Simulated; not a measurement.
# MgSe: single points about a listed cell

A set of self-consistent runs on MgSe under further strains and shifts, swapped elements, to map its energy surface near the listed cell.

The COD entry's cell or inner coordinates are ideal or old and differ from later refinements, so a difference from it is no clean test against experiment.

Program: an electronic-structure code. Level of theory: DFT PBE, scalar-relativistic, plane waves, PAW. These are calculated values, not measurements.

1 further run of the same task is left out (set aside as unsound or not needed).

## 1. The system as given

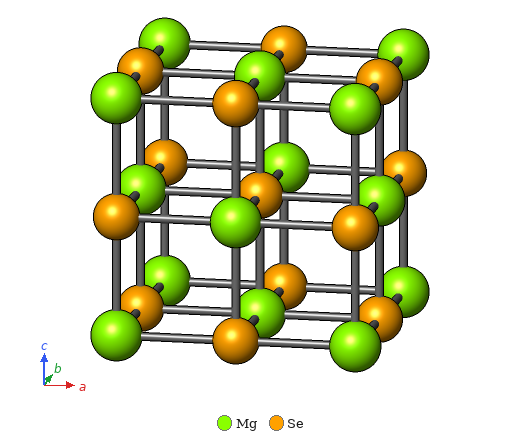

The starting structure, seen slightly off an axis (magnesium green, selenium orange). Atoms on the faces are drawn again on the opposite ones. The cell drawn here is the conventional one.

Structure file:

```
Mg Se
1.0
     0.00000    2.72550    2.72550
     2.72550    0.00000    2.72550
     2.72550    2.72550    0.00000
Mg Se
1 1
Cartesian
  0.0000 0.0000 0.0000
  2.7255 2.7255 2.7255
```

The structure comes from the Crystallography Open Database.

## 2. Substitution of an element, cell strained: Mg → Cd, first probe

What differs from the listed cell: Cd takes all sites of Mg, and lengths are scaled by 1.007 as a first guess of the size; strain xx, yy, zz, yz, xz, xy = +3.9, +3.9, +3.9, +0.0, +0.0, +0.0 %.

File input.yaml:

```yaml
crystal:
  lattice:
    - [0.0, 2.8511045735, 2.8511045735]
    - [2.8511045735, 0.0, 2.8511045735]
    - [2.8511045735, 2.8511045735, 0.0]
  atoms:
    - { symbol: Cd, position: [0.0, 0.0, 0.0] }
    - { symbol: Se, position: [0.5, 0.5, 0.5] }
basis:
  ecutwfc: 420
kpoints:
  mp_grid: { grid: [6, 6, 6] }
hamiltonian:
  xc: pbe
scf:
  occupations: { method: gaussian, width: 0.1 }
output:
  forces: true
  stress: true
  eigenvalues: true
```

Launch:

```console
$ dft run input.yaml --threads 1 --pin off --max-ram 1331MiB --backend cpu --events-out ev --progress --plain --runs-dir out
```

What it wrote:

```text
[... 32 lines left out ...]
SCF 1 converged in 6 iterations: F = -13724.496554 eV  dr2 = 3.12e-10
SCF converged after 6 iterations
Free energy (F): -13724.496554 eV
Harris-Foulkes:  -13724.496554 eV  (|F-HF|=7.02e-10)
Internal energy: -13724.493327 eV  (E = F + TS)
E sigma→0 (E₀):  -13724.494940 eV
Entropy (-TS):   -0.003227 eV (-1.614 meV/atom)
Fermi energy:    10.443515 eV
--- Per-component energies (eV) ---
  E_band       = -792.363875
  E_kinetic    = 623.550649
  E_local      = -5451.859197  (includes V_loc(G=0)·N_el)
  E_nonlocal   = -561.687556
  E_hartree    = 2619.892667
  E_xc         = -280.885685
  E_vxc        = -319.758800  (∫ρ·V_xc dr)
  E_paw        = -5995.307504  (= ΣΔE_a)
  E_vpaw       = -322.393281  (= ΣTr[D̂ρ^β])
  E_aug_tail   = -0.000545  (compensation charges beyond the density's cutoff)
  E_ewald      = -4678.196156
  E_smearing   = -0.003227  (= −TS)
  E_closure    = -0.000000  (closes the sum)
  Σ components = -13724.496554   (vs F -13724.496554, Δ=0.00e0)
--- Forces (eV/Å), atoms counted from 1 ---
  atom   1  Cd    -0.00000000    -0.00000000    -0.00000000
  atom   2  Se     0.00000000    -0.00000000     0.00000000
  max |Σ_I F_I| component: 1.89e-29 eV/Å
--- Stress (GPa, compression-positive) ---
        1.191739      -0.000000       0.000000
       -0.000000       1.191739       0.000000
        0.000000       0.000000       1.191739
  P = ⅓ Tr σ = 1.1917 GPa (11.917 kbar)
--- Band table (eV; the first three rows and the last of 16) ---
  k-point 0: bands = ["-91.5373", "-52.6078", "-52.6078", "-52.6078", "-36.3653", "-36.3653", "-36.3621", "-36.3621", "-36.3621", "-2.6157", "2.4592", "2.4592", "2.4761", "2.4761", "2.4761", "9.7573", "9.7573", "9.7573", "10.5953", "19.1003", "19.1003", "19.1003"]
  k-point 1: bands = ["-91.5373", "-52.6080", "-52.6078", "-52.6078", "-36.3653", "-36.3653", "-36.3621", "-36.3621", "-36.3621", "-2.4141", "2.3999", "2.3999", "2.4573", "2.5105", "2.5105", "7.8194", "9.8918", "9.8918", "12.4695", "17.3362", "18.1001", "18.1001"]
  k-point 2: bands = ["-91.5373", "-52.6084", "-52.6079", "-52.6079", "-36.3652", "-36.3652", "-36.3621", "-36.3620", "-36.3620", "-1.9435", "2.2819", "2.2819", "2.3844", "2.5845", "2.5845", "6.0575", "10.1947", "10.1947", "13.4980", "16.3673", "16.3673", "16.4851"]
  k-point 15: bands = ["-91.5372", "-52.6084", "-52.6082", "-52.6081", "-36.3653", "-36.3651", "-36.3621", "-36.3619", "-36.3618", "-1.7160", "2.4068", "2.4171", "2.5682", "2.6757", "3.0715", "6.6796", "7.4662", "7.6984", "12.3089", "16.8359", "17.5946", "18.9588"]
```

Run time: 2.4 s. Hardware: 1 thread of an x86-64 CPU, shared host; peak memory 0.32 GiB.

## 3. Substitution of an element, cell strained: Mg → Cd

Edit input.yaml of step 2 so:

```diff
@@ -11,3 +11,3 @@
 kpoints:
-  mp_grid: { grid: [6, 6, 6] }
+  mp_grid: { grid: [12, 12, 12] }
 hamiltonian:
```

Launch:

```console
$ dft run input.yaml --threads 1 --pin off --max-ram 1331MiB --backend cpu --events-out ev --progress --plain --runs-dir out
```

What it wrote:

```text
Warning: RAYON_NUM_THREADS=1 ignored (pool sized by the plan → 1); use --threads N
Engine: dft, x86_64-unknown-linux-gnu
Pseudopotentials: kind: paw
Pseudopotential: Cd, paw, valence charge 20, recommended cutoff 420 eV (normal), Cd.paw
Pseudopotential: Se, paw, valence charge 16, recommended cutoff 420 eV (normal), Se.paw
Functional definition: PBE
  parameter kappa = 0.804
  parameter beta = 0.06672455060314922
  exchange = pbe_x(kappa = kappa, mu = beta*pi^2/3)
  correlation = pbe_c(beta = beta)
Crystal: 2 atoms, lattice volume = 46.352 Å³
Basis set: ecut = 420 eV, 893 PW (Γ), exchange–correlation on 54×54×54 points (8 copies of the dense FFT grid, shifted against one another)
Bands: 22, of which v1, the nominal top of the filled ones, is band 18 counted from 1 (17 counted from 0)
Symmetry: 48 space group operations
Space group: Fm-3m (ITA 225), of the structure as read, at distance tolerance 3.6e-5 Å
k-points: 72 of 1728
Non-local potential: Cd, projectors of the file, l = 0: 3, l = 1: 2, l = 2: 2, l = 3: 1
Non-local potential: Se, projectors of the file, l = 0: 2, l = 1: 2, l = 2: 3, l = 3: 1
PAW form: soft (Blöchl's): semilocal exchange-correlation on the pseudo side does not see the compensation charge
PAW one-centre angular grid: Cd, 590 points (default); XC on 64 Gauss nodes
PAW one-centre angular grid: Se, 590 points (default); XC on 64 Gauss nodes
Initial density: superposition of atomic densities (neutral atoms: chi_scale 0, normalization atom), corrected by the library's trained network
Initial wavefunctions: pseudopotential atomic-orbital guess
Functional: x = pbe(κ = 0.804, μ = 0.2195149727645171), c = pbe(β = 0.06672455060314922)
SCF iter   1: F=—  HF=-13724.498850 eV  |F-HF|=—  |Δ(HF+E_count)|=         —  Δρ=8.12e-4  dr2=2.62e-4  ethr=1.77e-3  ⟨swp⟩=5.4  Hψ=6421  notcnv=0
preconditioner: auto → Kerker (q_TF=auto, 2.616 Å⁻¹)  [metal: Δε(μ)=0.057 eV  Ē_g=12.272 eV  σ=0.100 eV  W_gap=0.31  n_scr=14 (ndim 8)  ℏωp=23.1 eV  f_vac=0.035  D(μ)=0.61/eV (n_scr^D=0)]
SCF iter   2: F=—  HF=-13724.499682 eV  |F-HF|=—  |Δ(HF+E_count)|=   8.32e-4  Δρ=4.54e-4  dr2=9.98e-5  ethr=7.27e-7  ⟨swp⟩=2.6  Hψ=3236  notcnv=0
SCF iter   3: F=—  HF=-13724.499765 eV  |F-HF|=—  |Δ(HF+E_count)|=   8.31e-5  Δρ=1.66e-4  dr2=1.41e-5  ethr=2.77e-7  ⟨swp⟩=2.0  Hψ=2139  notcnv=0
SCF iter   4: F=—  HF=-13724.499775 eV  |F-HF|=—  |Δ(HF+E_count)|=   1.01e-5  Δρ=7.15e-5  dr2=3.20e-6  ethr=3.93e-8  ⟨swp⟩=2.8  Hψ=2481  notcnv=0
SCF iter   5: F=—  HF=-13724.499777 eV  |F-HF|=—  |Δ(HF+E_count)|=   2.09e-6  Δρ=2.82e-5  dr2=5.41e-7  ethr=8.90e-9  ⟨swp⟩=2.0  Hψ=2595  notcnv=0
SCF iter   6: F=-13724.499777 eV  HF=-13724.499777 eV  |F-HF|=3.97e-8  |Δ(HF+E_count)|=   4.77e-8  Δρ=1.09e-5  dr2=4.30e-8  ethr=2.78e-10  ⟨swp⟩=2.3  Hψ=5899  notcnv=0
SCF 1 converged in 6 iterations: F = -13724.499777 eV  dr2 = 4.30e-8
SCF converged after 6 iterations
Free energy (F): -13724.499777 eV
Harris-Foulkes:  -13724.499777 eV  (|F-HF|=3.97e-8)
Internal energy: -13724.496789 eV  (E = F + TS)
E sigma→0 (E₀):  -13724.498283 eV
Entropy (-TS):   -0.002988 eV (-1.494 meV/atom)
Fermi energy:    10.441975 eV
--- Per-component energies (eV) ---
  E_band       = -792.466107
  E_kinetic    = 623.503645
  E_local      = -5451.726206  (includes V_loc(G=0)·N_el)
  E_nonlocal   = -561.674400
  E_hartree    = 2619.780710
  E_xc         = -280.875435
  E_vxc        = -319.744674  (∫ρ·V_xc dr)
  E_paw        = -5995.308402  (= ΣΔE_a)
  E_vpaw       = -322.394222  (= ΣTr[D̂ρ^β])
  E_aug_tail   = -0.000545  (compensation charges beyond the density's cutoff)
  E_ewald      = -4678.196156
  E_smearing   = -0.002988  (= −TS)
  E_closure    = 0.000000  (closes the sum)
  Σ components = -13724.499777   (vs F -13724.499777, Δ=0.00e0)
--- Forces (eV/Å), atoms counted from 1 ---
  atom   1  Cd     0.00000000    -0.00000000     0.00000000
  atom   2  Se     0.00000000     0.00000000     0.00000000
  max |Σ_I F_I| component: 1.41e-29 eV/Å
--- Stress (GPa, compression-positive) ---
        1.150739      -0.000000      -0.000000
       -0.000000       1.150739      -0.000000
       -0.000000       0.000000       1.150739
  P = ⅓ Tr σ = 1.1507 GPa (11.507 kbar)
--- Band table (eV; the first three rows and the last of 72) ---
  k-point 0: bands = ["-91.5382", "-52.6087", "-52.6087", "-52.6087", "-36.3714", "-36.3714", "-36.3683", "-36.3683", "-36.3683", "-2.6191", "2.4583", "2.4583", "2.4754", "2.4754", "2.4754", "9.7544", "9.7544", "9.7544", "10.5931", "19.0987", "19.0987", "19.0987"]
  k-point 1: bands = ["-91.5382", "-52.6088", "-52.6087", "-52.6087", "-36.3714", "-36.3714", "-36.3682", "-36.3682", "-36.3682", "-2.5668", "2.4431", "2.4431", "2.4710", "2.4836", "2.4836", "8.9089", "9.7896", "9.7896", "11.4321", "18.3073", "18.9363", "18.9363"]
  k-point 2: bands = ["-91.5382", "-52.6089", "-52.6088", "-52.6088", "-36.3714", "-36.3714", "-36.3682", "-36.3682", "-36.3682", "-2.4175", "2.3989", "2.3989", "2.4566", "2.5098", "2.5098", "7.8170", "9.8889", "9.8889", "12.4670", "17.3343", "18.0989", "18.0989"]
  k-point 71: bands = ["-91.5382", "-52.6092", "-52.6092", "-52.6090", "-36.3714", "-36.3713", "-36.3681", "-36.3681", "-36.3679", "-1.6888", "2.3502", "2.4834", "2.4834", "2.6750", "3.0409", "7.1707", "7.1707", "7.3212", "13.3961", "16.2930", "17.8414", "17.8414"]
```

Run time: 6.5 s. Hardware: 1 thread of an x86-64 CPU, shared host; peak memory 0.38 GiB.

## 4. A distortion that keeps the symmetry

The change: strain xx, yy, zz, yz, xz, xy = +0.7, +0.7, +0.7, +0.0, +0.0, +0.0 %.

File input.yaml:

```yaml
crystal:
  lattice:
    - [0.0, 2.745205365, 2.745205365]
    - [2.745205365, 0.0, 2.745205365]
    - [2.745205365, 2.745205365, 0.0]
  atoms:
    - { symbol: Mg, position: [0.0, 0.0, 0.0] }
    - { symbol: Se, position: [0.5, 0.5, 0.5] }
basis:
  ecutwfc: 420
kpoints:
  mp_grid: { grid: [8, 8, 8] }
hamiltonian:
  xc: pbe
scf:
  occupations: { method: gaussian, width: 0.02 }
output:
  forces: true
  stress: true
  eigenvalues: true
  populations: true
```

Launch:

```console
$ dft run input.yaml --threads 1 --pin off --max-ram 1331MiB --backend cpu --events-out ev --progress --plain --runs-dir out
```

What it wrote:

```text
Warning: RAYON_NUM_THREADS=1 ignored (pool sized by the plan → 1); use --threads N
Engine: dft, x86_64-unknown-linux-gnu
Pseudopotentials: kind: paw
Pseudopotential: Mg, paw, valence charge 10, recommended cutoff 420 eV (normal), Mg.paw
Pseudopotential: Se, paw, valence charge 16, recommended cutoff 420 eV (normal), Se.paw
Functional definition: PBE
  parameter kappa = 0.804
  parameter beta = 0.06672455060314922
  exchange = pbe_x(kappa = kappa, mu = beta*pi^2/3)
  correlation = pbe_c(beta = beta)
Crystal: 2 atoms, lattice volume = 41.377 Å³
Basis set: ecut = 420 eV, 869 PW (Γ), exchange–correlation on 54×54×54 points (8 copies of the dense FFT grid, shifted against one another)
Bands: 17, of which v1, the nominal top of the filled ones, is band 13 counted from 1 (12 counted from 0)
Symmetry: 48 space group operations
Space group: Fm-3m (ITA 225), of the structure as read, at distance tolerance 3.5e-5 Å
k-points: 29 of 512
Non-local potential: Mg, projectors of the file, l = 0: 3, l = 1: 2, l = 2: 1
Non-local potential: Se, projectors of the file, l = 0: 2, l = 1: 2, l = 2: 3, l = 3: 1
PAW form: soft (Blöchl's): semilocal exchange-correlation on the pseudo side does not see the compensation charge
PAW one-centre angular grid: Mg, 110 points (default); XC on 64 Gauss nodes
PAW one-centre angular grid: Se, 590 points (default); XC on 64 Gauss nodes
Initial density: superposition of atomic densities (neutral atoms: chi_scale 0, normalization atom), corrected by the library's trained network
Initial wavefunctions: pseudopotential atomic-orbital guess
Functional: x = pbe(κ = 0.804, μ = 0.2195149727645171), c = pbe(β = 0.06672455060314922)
SCF iter   1: F=—  HF=-7395.362766 eV  |F-HF|=—  |Δ(HF+E_count)|=         —  Δρ=6.96e-4  dr2=2.35e-4  ethr=1.77e-3  ⟨swp⟩=6.0  Hψ=2378  notcnv=0
preconditioner: auto → none  [insulator: Δε(μ)=1.768 eV  Ē_g=11.145 eV  σ=0.020 eV  W_gap=1.00  n_scr=14 (ndim 8)  ℏωp=16.3 eV  f_vac=0.000  D(μ)=0.00/eV (n_scr^D=0)  ε∞_Penn≈3.1]
SCF iter   2: F=—  HF=-7395.362603 eV  |F-HF|=—  |Δ(HF+E_count)|=   1.63e-4  Δρ=5.49e-4  dr2=2.01e-4  ethr=9.05e-7  ⟨swp⟩=2.8  Hψ=1159  notcnv=0
SCF iter   3: F=—  HF=-7395.362575 eV  |F-HF|=—  |Δ(HF+E_count)|=   2.80e-5  Δρ=2.41e-4  dr2=2.53e-5  ethr=7.74e-7  ⟨swp⟩=2.0  Hψ=716  notcnv=0
SCF iter   4: F=—  HF=-7395.362580 eV  |F-HF|=—  |Δ(HF+E_count)|=   4.24e-6  Δρ=9.31e-5  dr2=4.02e-6  ethr=9.72e-8  ⟨swp⟩=2.0  Hψ=824  notcnv=0
SCF iter   5: F=—  HF=-7395.362579 eV  |F-HF|=—  |Δ(HF+E_count)|=   9.12e-7  Δρ=3.21e-5  dr2=5.89e-7  ethr=1.55e-8  ⟨swp⟩=2.0  Hψ=559  notcnv=0
SCF iter   6: F=-7395.362578 eV  HF=-7395.362578 eV  |F-HF|=5.97e-8  |Δ(HF+E_count)|=   2.13e-7  Δρ=9.91e-6  dr2=6.69e-8  ethr=3.85e-10  ⟨swp⟩=3.0  Hψ=1836  notcnv=0
SCF 1 converged in 6 iterations: F = -7395.362578 eV  dr2 = 6.69e-8
SCF converged after 6 iterations
Free energy (F): -7395.362578 eV
Harris-Foulkes:  -7395.362578 eV  (|F-HF|=5.97e-8)
Internal energy: -7395.362578 eV  (E = F + TS)
E sigma→0 (E₀):  -7395.362578 eV
Fermi energy:    8.382333 eV
--- Per-component energies (eV) ---
  E_band       = -707.351954
  E_kinetic    = 196.556158
  E_local      = -3853.172998  (includes V_loc(G=0)·N_el)
  E_nonlocal   = -501.459201
  E_hartree    = 1698.546961
  E_xc         = -134.596420
  E_vxc        = -137.476224  (∫ρ·V_xc dr)
  E_paw        = -2203.559811  (= ΣΔE_a)
  E_vpaw       = 191.117634  (= ΣTr[D̂ρ^β])
  E_aug_tail   = -0.000592  (compensation charges beyond the density's cutoff)
  E_ewald      = -2597.676676
  E_smearing   = -0.000000  (= −TS)
  E_closure    = -0.000000  (closes the sum)
  Σ components = -7395.362578   (vs F -7395.362578, Δ=0.00e0)
--- Forces (eV/Å), atoms counted from 1 ---
  atom   1  Mg    -0.00000000     0.00000000     0.00000000
  atom   2  Se    -0.00000000    -0.00000000    -0.00000000
  max |Σ_I F_I| component: 1.10e-30 eV/Å
--- Stress (GPa, compression-positive) ---
        0.604673       0.000000      -0.000000
        0.000000       0.604673       0.000000
        0.000000       0.000000       0.604673
  P = ⅓ Tr σ = 0.6047 GPa (6.047 kbar)
--- Band table (eV; the first three rows and the last of 29) ---
  k-point 0: bands = ["-67.8899", "-38.6914", "-38.6914", "-38.6856", "-38.6856", "-38.6856", "-34.6425", "-34.6425", "-34.6425", "-5.3395", "7.4880", "7.4880", "7.4880", "9.9526", "14.9188", "14.9188", "14.9188"]
  k-point 1: bands = ["-67.8899", "-38.6915", "-38.6915", "-38.6856", "-38.6855", "-38.6855", "-34.6429", "-34.6425", "-34.6425", "-5.2112", "6.2867", "7.3917", "7.3917", "10.9245", "14.5880", "15.1324", "15.1324"]
  k-point 2: bands = ["-67.8899", "-38.6915", "-38.6915", "-38.6855", "-38.6854", "-38.6854", "-34.6440", "-34.6425", "-34.6425", "-4.8686", "4.5354", "7.1825", "7.1825", "11.5467", "14.5471", "14.5471", "15.1515"]
  k-point 28: bands = ["-67.8898", "-38.6915", "-38.6914", "-38.6854", "-38.6854", "-38.6849", "-34.6444", "-34.6444", "-34.6435", "-3.9313", "4.2730", "4.2730", "5.0050", "11.9597", "14.4109", "15.0325", "15.0325"]
--- Löwdin populations: 2 sites ---
  site symbol       q [e]
     0     Mg      8.5709
     1     Se     17.2792
  spilling = 0.005764 (of n_electrons = 26.000000)
```

Run time: 3.3 s. Hardware: 1 thread of an x86-64 CPU, shared host; peak memory 0.32 GiB.

Site by site:

```tsv
atom	Löwdin electrons
Mg1	8.57
Se2	17.28
```

## 5. One element swapped, cell strained: Mg → Cd, first probe

The change: Cd takes all sites of Mg, and lengths are scaled by 1.007 as a first guess of the size; strain xx, yy, zz, yz, xz, xy = +1.1, +1.1, +1.1, +0.0, +0.0, +0.0 %.

File input.yaml:

```yaml
crystal:
  lattice:
    - [0.0, 2.7758010761, 2.7758010761]
    - [2.7758010761, 0.0, 2.7758010761]
    - [2.7758010761, 2.7758010761, 0.0]
  atoms:
    - { symbol: Cd, position: [0.0, 0.0, 0.0] }
    - { symbol: Se, position: [0.5, 0.5, 0.5] }
basis:
  ecutwfc: 420
kpoints:
  mp_grid: { grid: [6, 6, 6] }
hamiltonian:
  xc: pbe
scf:
  occupations: { method: gaussian, width: 0.1 }
output:
  forces: true
  stress: true
  eigenvalues: true
```

Launch:

```console
$ dft run input.yaml --threads 1 --pin off --max-ram 1331MiB --backend cpu --events-out ev --progress --plain --runs-dir out
```

What it wrote:

```text
[... 32 lines left out ...]
SCF 1 converged in 6 iterations: F = -13724.403819 eV  dr2 = 4.80e-10
SCF converged after 6 iterations
Free energy (F): -13724.403819 eV
Harris-Foulkes:  -13724.403819 eV  (|F-HF|=1.56e-9)
Internal energy: -13724.400765 eV  (E = F + TS)
E sigma→0 (E₀):  -13724.402292 eV
Entropy (-TS):   -0.003054 eV (-1.527 meV/atom)
Fermi energy:    11.871172 eV
--- Per-component energies (eV) ---
  E_band       = -747.821015
  E_kinetic    = 625.813670
  E_local      = -5243.654957  (includes V_loc(G=0)·N_el)
  E_nonlocal   = -561.927422
  E_hartree    = 2537.448369
  E_xc         = -282.070375
  E_vxc        = -321.377249  (∫ρ·V_xc dr)
  E_paw        = -5994.900612  (= ΣΔE_a)
  E_vpaw       = -321.571345  (= ΣTr[D̂ρ^β])
  E_aug_tail   = -0.000538  (compensation charges beyond the density's cutoff)
  E_ewald      = -4805.108900
  E_smearing   = -0.003054  (= −TS)
  E_closure    = -0.000000  (closes the sum)
  Σ components = -13724.403819   (vs F -13724.403819, Δ=0.00e0)
--- Forces (eV/Å), atoms counted from 1 ---
  atom   1  Cd    -0.00000000     0.00000000    -0.00000000
  atom   2  Se     0.00000000     0.00000000     0.00000000
  max |Σ_I F_I| component: 2.83e-30 eV/Å
--- Stress (GPa, compression-positive) ---
        7.586323       0.000000       0.000000
        0.000000       7.586323       0.000000
       -0.000000      -0.000000       7.586323
  P = ⅓ Tr σ = 7.5863 GPa (75.863 kbar)
--- Band table (eV; the first three rows and the last of 16) ---
  k-point 0: bands = ["-90.2487", "-51.3216", "-51.3216", "-51.3216", "-35.0893", "-35.0893", "-35.0849", "-35.0849", "-35.0849", "-1.7342", "3.6925", "3.6925", "3.7114", "3.7114", "3.7114", "11.0394", "11.0394", "11.0394", "12.3640", "20.5848", "20.5848", "20.5848"]
  k-point 1: bands = ["-90.2487", "-51.3219", "-51.3216", "-51.3216", "-35.0892", "-35.0892", "-35.0849", "-35.0848", "-35.0848", "-1.4970", "3.6147", "3.6147", "3.6835", "3.7552", "3.7552", "9.0633", "11.2098", "11.2098", "14.2200", "18.8293", "19.6746", "19.6746"]
  k-point 2: bands = ["-90.2487", "-51.3225", "-51.3217", "-51.3217", "-35.0891", "-35.0891", "-35.0848", "-35.0847", "-35.0847", "-0.9307", "3.4621", "3.4621", "3.5713", "3.8491", "3.8491", "7.1329", "11.5909", "11.5909", "15.0146", "17.8237", "17.8237", "18.3860"]
  k-point 15: bands = ["-90.2486", "-51.3226", "-51.3222", "-51.3221", "-35.0893", "-35.0890", "-35.0849", "-35.0846", "-35.0844", "-0.6621", "3.6176", "3.6273", "3.8178", "3.9643", "4.4771", "7.6273", "8.5880", "8.7518", "13.8722", "18.2384", "19.3407", "20.6627"]
```

Run time: 2.3 s. Hardware: 1 thread of an x86-64 CPU, shared host; peak memory 0.32 GiB.

[end of part 1 of 2]
